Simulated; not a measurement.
**BaSrCaN2 (model structure): convergence and level of theory in optics**

Aim: to see which settings the spectrum of BaSrCaN2 (model structure) depends on, and what each costs. The cell was made here by substitution or stacking, whether or not such a phase is known.

Program: an electronic-structure code. Level of theory: DFT, PBE, plane-wave PAW, default files, scalar-relativistic, independent-particle optical response without local fields. Results are calculated unless marked as measured.

### 1. Starting point

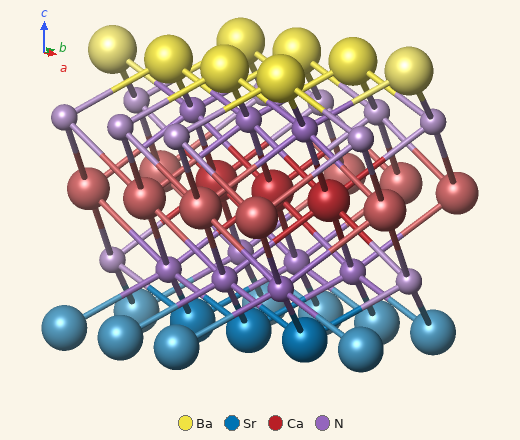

The cell as given, from the side, with the c axis up (barium yellow, strontium blue, calcium red, nitrogen purple). 2×1×1 cells are drawn. Some periodic images of atoms are drawn too.

The cell holds 5 atoms: 1 Ba, 1 Sr, 1 Ca and 2 N. Its edges and angles: a = 3.899 Å, b = 6.753 Å, c = 34.838 Å, α = 90.0°, β = 90.0°, γ = 150.0°. The Sr of the upper face replaced by Ba in a single layer of Sr2CaN2. Vacuum lies along c. The height across the vacuum is the one that the program set for its solve, not the one typed.

### 2. Relaxation

The structure was built or cut out here, so it is relaxed before any spectrum is computed.

This step: DFT, PBE, plane-wave PAW, default files, scalar-relativistic, relaxation.

input.yaml reads:

```yaml
crystal:
  lattice:
    - [3.89884484, 0.0, 0.0]
    - [-5.84826726, 3.37649868, 0.0]
    - [0.0, 0.0, 21.38226034]
  atoms:
    - { symbol: Ba, position: [0.0, 0.0, 0.62905786] }
    - { symbol: Sr, position: [0.0, 0.33333333, 0.37094214] }
    - { symbol: Ca, position: [0.0, 0.66666667, 0.5] }
    - { symbol: "N", position: [0.0, 0.0, 0.4256582] }
    - { symbol: "N", position: [0.0, 0.33333333, 0.57434179] }
  periodic: [true, true, false]
kpoints:
  mp_grid: { grid: [13, 13, 1] }
scf:
  occupations: { method: fermi_dirac, width: 0.05 }
hamiltonian:
  xc: pbe
  pseudopotentials: { kind: paw }
output:
  forces: true
  stress: true
relax:
  f_tol: 0.02
  max_steps: 50
  cell: {}
```

Started as:

```
dft run input.yaml --threads 4 --pin off --max-ram 8192MiB --backend cpu --events-out ev --progress --plain --runs-dir out
```

Numbers of over 12 decimals in the logs are rounded to 6 here.

The program printed:

```text
[...]
- [3.800984, -7.670684043441817e-16, 0]
    - [-5.701476, 3.291749, 0]
    - [0, 0, 34.838195]
  atoms:
    - { symbol: Ba, position: [5.232282814992823e-19, 2.220446206414599e-18, 0.387672] }
    - { symbol: Sr, position: [-1.1102230246251565e-16, 0.333333, 0.229228] }
    - { symbol: Ca, position: [-2.220446049250313e-16, 0.666667, 0.305821] }
    - { symbol: N, position: [0, 2.220446206414646e-18, 0.261158] }
    - { symbol: N, position: [-1.1102230246251565e-16, 0.333333, 0.350518] }
[key lines of the parts left out:]
SCF converged after 10 iterations
Free energy (F): -12080.971554 eV
Fermi energy:    -2.005809 eV
P = ½ c Tr σ = -0.0063 N/m
```

Elapsed: 87 s, on 4 threads of Intel Xeon Platinum 8259CL at 2.50GHz (Skylake/Cascade Lake), shared host; peak memory 0.98 GiB; 5.2 min of CPU time.

With the open boundary the program solves in a cell lengthened to 34.8 Å along the normal; volumes below are of that cell.

Relaxation path:

| step | energy less that of the first step (eV) | largest force component (eV/Å) | volume (Å³) |
| --- | --- | --- | --- |
| 1 | 0.0000 | 0.7038 | 458.63 |
| 2 | 0.1122 | 1.4261 | 449.03 |
| 3 | -0.0950 | 0.1266 | 448.42 |
| 4 | -0.1094 | 0.1111 | 442.77 |
| 5 | -0.1151 | 0.0407 | 437.90 |
| 6 | -0.1158 | 0.0017 | 436.60 |
| 7* | -0.1116 | 0.0020 | 436.60 |
| 8 | -0.1119 | 0.0004 | 435.89 |
| 9* | -0.1117 | 0.0004 | 435.89 |

Relaxation steps marked * repeat the geometry before them on a plane-wave basis chosen anew for their cell, so energy and pressure can jump there. Relaxation step 2 was tried and not accepted.

Forces are held to the 6 operations that the run works with; a distortion that breaks them can't arise in this run.

| cell as run | before | after | change |
| --- | --- | --- | --- |
| a (Å) | 3.899 | 3.801 | -2.5 % |
| b (Å) | 6.753 | 6.583 | -2.5 % |

The atoms that moved most (Å, along periodic axes as changes of fractional coordinates times the final cell, across vacuum about the mean position):

| atom | dx | dy | dz | length |
| --- | --- | --- | --- | --- |
| N5 | 0.000 | 0.000 | -0.069 | 0.069 |
| Ba1 | 0.000 | 0.000 | 0.055 | 0.055 |
| Sr2 | 0.000 | 0.000 | 0.054 | 0.054 |
| Ca3 | 0.000 | 0.000 | -0.037 | 0.037 |

Final coordinates:

```cif
data_structure
_symmetry_space_group_name_H-M 'P 1'
_symmetry_Int_Tables_number 1
_cell_length_a 3.8010
_cell_length_b 6.5835
_cell_length_c 34.8382
_cell_angle_alpha 90.000
_cell_angle_beta 90.000
_cell_angle_gamma 150.000
_cell_volume 435.89
loop_
_atom_site_label
_atom_site_type_symbol
_atom_site_fract_x
_atom_site_fract_y
_atom_site_fract_z
_atom_site_occupancy
Ba1 Ba 0.00000 0.00000 0.38767 1
Sr2 Sr 0.00000 0.33333 0.22923 1
Ca3 Ca 0.00000 0.66667 0.30582 1
N4 N 0.00000 0.00000 0.26116 1
N5 N 0.00000 0.33333 0.35052 1
```

The relaxation ends with a largest force component of 3.8e-4 eV/Å.

### 3. Spectrum

With the density converged, the vertical transitions are summed over the zone.

This step: DFT, PBE, plane-wave PAW, default files, scalar-relativistic, independent-particle optical response without local fields.

input.yaml reads:

```yaml
crystal:
  lattice:
    - [3.8009838564, 0.0, 0.0]
    - [-5.7014757846, 3.291748579, 0.0]
    - [0.0, 0.0, 34.8381950458]
  atoms:
    - { symbol: Ba, position: [0.0, 0.0, 0.387672283] }
    - { symbol: Sr, position: [0.0, 0.3333333333, 0.2292284531] }
    - { symbol: Ca, position: [0.0, 0.6666666667, 0.3058211224] }
    - { symbol: "N", position: [0.0, 0.0, 0.2611577258] }
    - { symbol: "N", position: [0.0, 0.3333333333, 0.3505182387] }
  periodic: [true, true, false]
kpoints:
  mp_grid: { grid: [18, 18, 1] }
scf:
  occupations: { method: fermi_dirac, width: 0.1 }
hamiltonian:
  xc: pbe
  pseudopotentials: { kind: paw }
output:
  optics:
    e_range: [0, 12]
    de: 0.05
    sigma: 0.1
    drude_damping: 0.1
    nscf_kmesh: { grid: [27, 27, 1] }
    bands: { spectra_wanted_up_to: 12 }
```

The program printed:

```text
[...]
Crystal: 5 atoms, lattice volume = 435.891 Å³
Basis set: ecut = 420 eV, 8541 PW (Γ)
Bands: 25, of which v1, the nominal top of the filled ones, is band 20 counted from 1 (19 counted from 0)
[...]
k-points: 37 of 324 (time reversal used)
[...]
SCF 1 converged in 14 iterations: F = -12080.995803 eV  dr2 = 3.28e-13
[...]
SCF converged after 14 iterations
Free energy (F): -12080.995803 eV
[...]
Fermi energy:    -2.156264 eV
[...]
(head of the table of spectra)
# intraband_term = drude
# n_periodic_directions = 2
# eps1_interband_at_0(xx yy zz xy xz yz) = 10.377913 10.377913 6.220984 0.000000 0.000000 0.000000
# eps1_interband_at_0_completed(xx yy zz) = 10.391011 10.391011 6.235073
# k_sum = mesh_cells
# eps2_relative_error = 0.0005
# drude_weight_relative_error = 0.0039
# eps1_interband_at_0_relative_error = 0.0142
# f_sum_interband_n_eff(xx yy zz) = 30.660800 30.660800 30.634341
# f_sum_interband_n_eff_momentum_only(xx yy zz) = 30.653274 30.653274 30.573869
# fermi_ev = -2.156209
# fermi_mp_grid = 27 27 1
# fermi_mp_shift = 0 0 0
# occupation_method = fermi_dirac
# smearing_width_ev = 1e-1
# drude_damping_ev = 1e-1
# drude_plasma_energy_squared_ev2(xx yy zz xy xz yz) = 0.359265 0.359265 0.000000 -0.000000 0.000000 0.000000
# drude_plasma_energy_ev(xx yy zz) = 0.599387 0.599387 0.000000
# f_sum_intraband_n_eff(xx yy zz) = 0.113574 0.113574 0.000000
# f_sum_n_eff(xx yy zz) = 30.774374 30.774374 30.634341 of n_electrons = 40.000000
```

The job ended after 4.9 min (4 threads; peak memory 3.2 GiB; 16 min of CPU time).

Read-outs, printed or worked out from the files:

```
strongest absorbance peak                           : 3.124 eV
peak absorbance                                     : 15.29 %
bands summed                                        : 115
spectra valid up to                                 : 19.50 eV
program's estimate of the k-sum error in Im epsilon : 0.05 %
electrons in the f-sum                              : 30.77
```

The absorbance of the free sheet, E ∥ x or y has structure finer than the step of the table below, so its rows give means over 1 eV, whole bins alone (the curve runs from 0.3 to 12 eV). Peaks (eV: height): 3.1: 15.2, 3.5: 14.8, 5.6: 10.7, 7.3: 13.8, 10.8: 5.14.

Absorbance of the free sheet, E ∥ x or y against photon energy; means over each step:

| photon energy (eV) | absorbance of the free sheet, E ∥ x or y (%) |
| --- | --- |
| 1 | 2.82 |
| 2 | 4.88 |
| 3 | 11.6 |
| 4 | 11.0 |
| 5 | 7.33 |
| 6 | 9.68 |
| 7 | 10.8 |
| 8 | 9.79 |
| 9 | 7.63 |
| 10 | 4.31 |
| 11 | 4.32 |

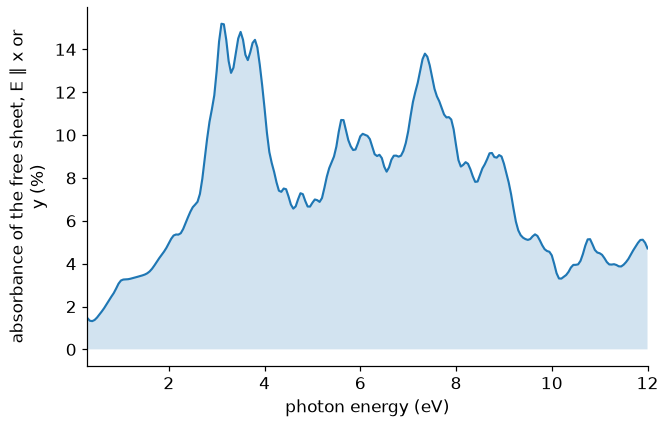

Absorbance of the free sheet, E ∥ x or y against photon energy.

### 4. Spin-orbit coupling

Spin-orbit coupling splits p, d and f bands, most on heavy atoms, and doubles the states to solve for.

This step: DFT, PBE, plane-wave PAW, default files, with spin-orbit coupling, independent-particle optical response without local fields.

Changes to input.yaml since step 3:

```diff
@@ -18,3 +18,6 @@
   xc: pbe
-  pseudopotentials: { kind: paw }
+  pseudopotentials: { kind: paw_fr }
+magnetization:
+  noncollinear: true
+  spin_orbit: true
 output:
```

The program printed:

```text
Engine: dft, x86_64-unknown-linux-gnu
Pseudopotentials: kind: paw_fr
Pseudopotential: Ba, paw_fr, valence charge 10, recommended cutoff 420 eV (normal), Ba.paw#standard-fr
Pseudopotential: Sr, paw_fr, valence charge 10, recommended cutoff 420 eV (normal), Sr.paw#standard-fr
Pseudopotential: Ca, paw_fr, valence charge 10, recommended cutoff 420 eV (normal), Ca.paw#standard-fr
Pseudopotential: N, paw_fr, valence charge 5, recommended cutoff 420 eV (normal), N.paw#standard-fr
Functional definition: PBE
  parameter kappa = 0.804
  parameter beta = 0.066725
  exchange = pbe_x(kappa = kappa, mu = beta*pi^2/3)
  correlation = pbe_c(beta = beta)
non-collinear run that drives no moment, with spin-orbit: no starting moment large enough to seed its density (crystal.atoms[].spin), no starting occupations that ask for one, no magnetisation constraint and no magnetic field, so the semilocal B_xc is pinned to zero
Crystal: 5 atoms, lattice volume = 435.891 Å³
Basis set: ecut = 420 eV, 8541 PW (Γ)
Bands: 50, of which v1, the nominal top of the filled ones, is band 40 counted from 1 (39 counted from 0)
Symmetry: 6 space group operations + 6 with time reversal
Magnetic group: BNS 156.50 (UNI 1280), of the structure as read, at distance tolerance 7.6e-5 Å
k-points: 37 of 324 (time reversal used)
Projection manifold: j_resolved (fully-relativistic pseudo-atomic orbitals)
Non-local potential: Ba, projectors of the file, l = 0: 3, l = 1: 4, l = 2: 4, l = 3: 4
Non-local potential: Sr, projectors of the file, l = 0: 3, l = 1: 4, l = 2: 4
Non-local potential: Ca, projectors of the file, l = 0: 3, l = 1: 4, l = 2: 4
Non-local potential: N, projectors of the file, l = 0: 2, l = 1: 4, l = 2: 2
PAW form: soft (Blöchl's): semilocal exchange-correlation on the pseudo side does not see the compensation charge
PAW one-centre angular grid: Ba, 194 points (default); XC on 64 Gauss nodes
PAW one-centre angular grid: Sr, 110 points (default); XC on 64 Gauss nodes
PAW one-centre angular grid: Ca, 110 points (default); XC on 64 Gauss nodes
PAW one-centre angular grid: N, 110 points (default); XC on 64 Gauss nodes
Initial density: superposition of atomic densities (neutral atoms: chi_scale 0, normalization atom)
Initial wavefunctions: pseudopotential atomic-orbital guess
Functional: x = pbe(κ = 0.804, μ = 0.219515), c = pbe(β = 0.066725)
SCF iter   1: F=—  HF=-12097.501632 eV  |F-HF|=—  |Δ(HF+E_count)|=         —  Δρ=6.80e-2  dr2=4.65e1  dr2_m=0.00e0 (ungated)  ethr=3.10e-3  |M|=0.00e0 ∫|m|=0.00e0 μB  |m|>n=0.0e0 m-floor=0.0e0 τ_xc=0.0e0  β_m=0.30  ⟨swp⟩=21.1  Hψ=16985  notcnv=0
preconditioner: auto → Resta (q_TF=auto, 1.832 Å⁻¹)  ε∞=1.5  [insulator: Δε(μ)=5.164 eV  Ē_g=14.915 eV  σ=0.100 eV  W_gap=1.00  n_scr=20 (ndim 8)  ℏωp=10.4 eV  f_vac=0.668  D(μ)=0.00/eV (n_scr^D=0)  ε∞_Penn≈1.5  vacuum switching on, ρ_ref=1.6e-2 e/Å³]
[...]
SCF iter   3: F=—  HF=-12086.751388 eV  |F-HF|=—  |Δ(HF+E_count)|=   5.90e-1  Δρ=1.03e-2  dr2=2.58e0  dr2_m=0.00e0 (ungated)  ethr=3.10e-3  |M|=0.00e0 ∫|m|=0.00e0 μB  |m|>n=0.0e0 m-floor=0.0e0 τ_xc=0.0e0  β_m=0.64  ⟨swp⟩=13.6  Hψ=8446  notcnv=0  defer=76
SCF iter   4: F=—  HF=-12087.261327 eV  |F-HF|=—  |Δ(HF+E_count)|=   5.10e-1  Δρ=1.30e-2  dr2=2.58e1  dr2_m=0.00e0 (ungated)  ethr=3.10e-3  |M|=0.00e0 ∫|m|=0.00e0 μB  |m|>n=0.0e0 m-floor=0.0e0 τ_xc=0.0e0  β_m=0.40  ⟨swp⟩=14.0  Hψ=11147  notcnv=0  defer=126  recentre
SCF iter   5: F=—  HF=-12086.491793 eV  |F-HF|=—  |Δ(HF+E_count)|=   7.70e-1  Δρ=4.76e-3  dr2=1.01e0  dr2_m=0.00e0 (ungated)  ethr=3.10e-3  |M|=0.00e0 ∫|m|=0.00e0 μB  |m|>n=0.0e0 m-floor=0.0e0 τ_xc=0.0e0  β_m=0.57  ⟨swp⟩=13.0  Hψ=9027  notcnv=0  defer=64
SCF iter   6: F=—  HF=-12086.461763 eV  |F-HF|=—  |Δ(HF+E_count)|=   3.00e-2  Δρ=2.87e-3  dr2=4.91e-1  dr2_m=0.00e0 (ungated)  ethr=2.53e-3  |M|=0.00e0 ∫|m|=0.00e0 μB  |m|>n=0.0e0 m-floor=0.0e0 τ_xc=0.0e0  β_m=0.56  ⟨swp⟩=5.2  Hψ=3138  notcnv=0  defer=57
SCF iter   7: F=—  HF=-12086.413996 eV  |F-HF|=—  |Δ(HF+E_count)|=   4.78e-2  Δρ=5.63e-4  dr2=1.44e-1  dr2_m=0.00e0 (ungated)  ethr=1.23e-3  |M|=0.00e0 ∫|m|=0.00e0 μB  |m|>n=0.0e0 m-floor=0.0e0 τ_xc=0.0e0  β_m=0.78  ⟨swp⟩=6.9  Hψ=3836  notcnv=0  defer=73
SCF iter   8: F=—  HF=-12086.413037 eV  |F-HF|=—  |Δ(HF+E_count)|=   9.59e-4  Δρ=4.03e-4  dr2=8.36e-2  dr2_m=0.00e0 (ungated)  ethr=3.59e-4  |M|=0.00e0 ∫|m|=0.00e0 μB  |m|>n=0.0e0 m-floor=0.0e0 τ_xc=0.0e0  β_m=0.78  ⟨swp⟩=3.7  Hψ=2710  notcnv=0  defer=47
SCF iter   9: F=—  HF=-12086.410876 eV  |F-HF|=—  |Δ(HF+E_count)|=   2.16e-3  Δρ=2.64e-4  dr2=3.89e-2  dr2_m=0.00e0 (ungated)  ethr=2.09e-4  |M|=0.00e0 ∫|m|=0.00e0 μB  |m|>n=0.0e0 m-floor=0.0e0 τ_xc=0.0e0  β_m=0.88  ⟨swp⟩=3.2  Hψ=2121  notcnv=0  defer=40
SCF iter  10: F=—  HF=-12086.409515 eV  |F-HF|=—  |Δ(HF+E_count)|=   1.36e-3  Δρ=1.60e-4  dr2=3.86e-3  dr2_m=0.00e0 (ungated)  ethr=9.72e-5  |M|=0.00e0 ∫|m|=0.00e0 μB  |m|>n=0.0e0 m-floor=0.0e0 τ_xc=0.0e0  β_m=0.84  ⟨swp⟩=2.7  Hψ=2112  notcnv=0  defer=33
[...]
SCF iter  16: F=—  HF=-12086.409476 eV  |F-HF|=—  |Δ(HF+E_count)|=   1.06e-8  Δρ=5.37e-7  dr2=6.22e-9  dr2_m=0.00e0 (ungated)  ethr=7.46e-11  |M|=0.00e0 ∫|m|=0.00e0 μB  |m|>n=0.0e0 m-floor=0.0e0 τ_xc=0.0e0  β_m=0.80  ⟨swp⟩=3.2  Hψ=3607  notcnv=0  defer=11
SCF iter  17: F=—  HF=-12086.409476 eV  |F-HF|=—  |Δ(HF+E_count)|=   2.80e-9  Δρ=2.08e-7  dr2=1.32e-9  dr2_m=0.00e0 (ungated)  ethr=1.55e-11  |M|=0.00e0 ∫|m|=0.00e0 μB  |m|>n=0.0e0 m-floor=0.0e0 τ_xc=0.0e0  β_m=0.77  ⟨swp⟩=2.9  Hψ=3236  notcnv=0  defer=9
SCF iter  18: F=—  HF=-12086.409476 eV  |F-HF|=—  |Δ(HF+E_count)|=  3.89e-10  Δρ=8.46e-8  dr2=1.11e-10  dr2_m=0.00e0 (ungated)  ethr=3.29e-12  |M|=0.00e0 ∫|m|=0.00e0 μB  |m|>n=0.0e0 m-floor=0.0e0 τ_xc=0.0e0  β_m=0.76  ⟨swp⟩=3.0  Hψ=3295  notcnv=0  defer=9
SCF iter  19: F=—  HF=-12086.409476 eV  |F-HF|=—  |Δ(HF+E_count)|=  1.02e-10  Δρ=3.36e-8  dr2=1.19e-11  dr2_m=0.00e0 (ungated)  ethr=1.00e-12  |M|=0.00e0 ∫|m|=0.00e0 μB  |m|>n=0.0e0 m-floor=0.0e0 τ_xc=0.0e0  β_m=0.84  ⟨swp⟩=2.5  Hψ=2828  notcnv=0  defer=7
SCF iter  20: F=-12086.409476 eV  HF=-12086.409476 eV  |F-HF|=6.18e-11  |Δ(HF+E_count)|=  7.64e-11  Δρ=1.34e-8  dr2=2.81e-12  dr2_m=0.00e0 (ungated)  ethr=1.00e-12  |M|=0.00e0 ∫|m|=0.00e0 μB  |m|>n=0.0e0 m-floor=0.0e0 τ_xc=0.0e0  ⟨swp⟩=22.1  Hψ=12229  notcnv=0
SCF 1 converged in 20 iterations: F = -12086.409476 eV  dr2 = 2.81e-12
[...]
NSCF: frozen V_eff on 75 k-points
```

It took 25 min on 4 threads; peak memory 7 GiB.

The run was cut off at the time limit after its SCF cycle had converged; no result of it is taken.

### 5. Line width, 0.03 eV

The broadening is typed; it stands in for lifetimes and for the finite mesh, and it sets peak heights.

This step: DFT, PBE, plane-wave PAW, default files, scalar-relativistic, independent-particle optical response without local fields.

Changes to input.yaml since step 4:

```diff
@@ -18,6 +18,3 @@
   xc: pbe
-  pseudopotentials: { kind: paw_fr }
-magnetization:
-  noncollinear: true
-  spin_orbit: true
+  pseudopotentials: { kind: paw }
 output:
@@ -26,3 +23,3 @@
     de: 0.05
-    sigma: 0.1
+    sigma: 0.03
     drude_damping: 0.1
```

The program printed:

```text
[...]
Crystal: 5 atoms, lattice volume = 435.891 Å³
Basis set: ecut = 420 eV, 8541 PW (Γ)
Bands: 25, of which v1, the nominal top of the filled ones, is band 20 counted from 1 (19 counted from 0)
[...]
k-points: 37 of 324 (time reversal used)
[...]
SCF 1 converged in 14 iterations: F = -12080.995803 eV  dr2 = 3.28e-13
[...]
SCF converged after 14 iterations
Free energy (F): -12080.995803 eV
[...]
Fermi energy:    -2.156264 eV
[...]
(head of the table of spectra)
# intraband_term = drude
# n_periodic_directions = 2
[...]
# eps1_interband_at_0_completed(xx yy zz) = 11.501749 11.501749 5.826704
# k_sum = mesh_cells
# eps2_relative_error = 0.0017
# drude_weight_relative_error = 0.0039
# eps1_interband_at_0_relative_error = 0.0172
# f_sum_interband_n_eff(xx yy zz) = 30.549911 30.549911 30.528421
# f_sum_interband_n_eff_momentum_only(xx yy zz) = 30.560746 30.560746 30.481362
# fermi_ev = -2.156210
# fermi_mp_grid = 27 27 1
# fermi_mp_shift = 0 0 0
# occupation_method = fermi_dirac
# smearing_width_ev = 1e-1
# drude_damping_ev = 1e-1
[...]
# drude_plasma_energy_ev(xx yy zz) = 0.599384 0.599384 0.000000
# f_sum_intraband_n_eff(xx yy zz) = 0.113573 0.113573 0.000000
# f_sum_n_eff(xx yy zz) = 30.663483 30.663483 30.528421 of n_electrons = 40.000000
```

Run time: 4.7 min. Hardware: 4 threads; peak memory 3.2 GiB.

This step gave:

* strongest absorbance peak: 3.091 eV
* peak absorbance: 16.50 %
* bands summed: 113
* spectra valid up to: 19.52 eV
* program's estimate of the k-sum error in Im epsilon: 0.17 %
* electrons in the f-sum: 30.66

The absorbance of the free sheet has structure finer than the step of the table below, so its rows give means over 0.5 eV, whole bins alone (the curve runs from 0.3 to 12 eV). Peaks (eV: height): base run 3.10: 15.2, 3.50: 14.8, 5.60: 10.7, 7.35: 13.8, 10.80: 5.14; line width, 0.03 eV 2.90: 12.2, 3.10: 16.5, 3.50: 16.1, 3.85: 16.0, 5.60: 11.8, 6.05: 10.7, 7.30: 14.5.

The runs together. Table of absorbance of the free sheet by photon energy; means over each step:

| photon energy (eV) | base run (%) | line width, 0.03 eV (%) |
| --- | --- | --- |
| 1.0 | 3.01 | 3.02 |
| 1.5 | 3.57 | 3.55 |
| 2.0 | 4.89 | 4.89 |
| 2.5 | 6.67 | 6.59 |
| 3.0 | 12.7 | 12.9 |
| 3.5 | 13.9 | 13.7 |
| 4.0 | 11.3 | 11.3 |
| 4.5 | 7.14 | 7.05 |
| 5.0 | 6.96 | 6.92 |
| 5.5 | 9.41 | 9.47 |
| 6.0 | 9.71 | 9.75 |
| 6.5 | 8.86 | 8.80 |
| 7.0 | 10.5 | 10.4 |
| 7.5 | 12.6 | 12.7 |
| 8.0 | 9.67 | 9.65 |
| 8.5 | 8.43 | 8.43 |
| 9.0 | 8.21 | 8.19 |
| 9.5 | 5.30 | 5.27 |
| 10.0 | 4.15 | 4.12 |
| 10.5 | 4.04 | 4.02 |
| 11.0 | 4.49 | 4.51 |
| 11.5 | 4.13 | 4.12 |

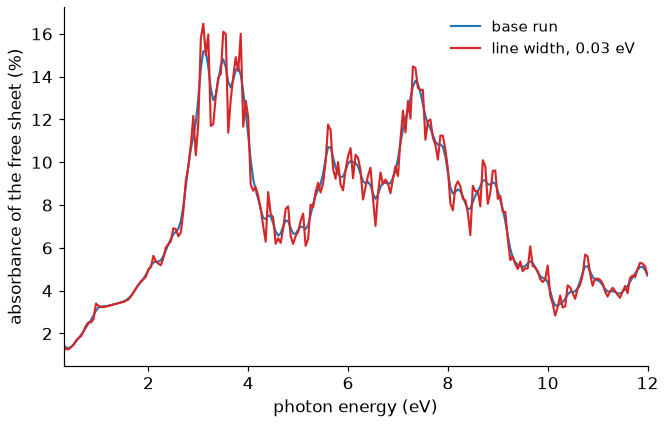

Absorbance of the free sheet, plotted against photon energy.

The strongest peak goes from 3.12 to 3.09 eV, at about the same cost.

### 6. One more variant

In this try the input is made faulty on purpose, to show what that does.

Changes to input.yaml since step 5:

```diff
@@ -16,2 +16,3 @@
   occupations: { method: fermi_dirac, width: 0.1 }
+  max_iter: 60
 hamiltonian:
@@ -23,3 +24,3 @@
     de: 0.05
-    sigma: 0.03
+    sigma: "0.1 nm"
     drude_damping: 0.1
```

The program printed:

```text
Error: YAML parse error: error: line 25 column 12: expected [energy], got [length] (`nm`)
  --> <input>:25:12
   |
23 |     e_range: [0, 12]
24 |     de: 0.05
25 |     sigma: "0.1 nm"
   |            ^ expected [energy], got [length] (`nm`)
26 |     drude_damping: 0.1
27 |     nscf_kmesh: { grid: [27, 27, 1] }
   |
```

Run time: 0.03 s. Hardware: 4 threads; peak memory 0.031 GiB.

The run ended with an error.

The program's message: “Error: YAML parse error: error: line 25 column 12: expected [energy], got [length] (`nm`)”

The change that led to it: output.optics.sigma = "0.1 nm".

The cure is to go back to the base run's input.

(Continued in part 2 of 2.)

[Logs are printed without paths, hosts, clocks, repeated set-up lines and the standing remarks that a program may print on its own settings, such as how far it seeks lower states.]

[Hosts, paths, dates, database ids (printed as entryN), source tags and the programs' standing remarks are cut or masked in the printed files.]
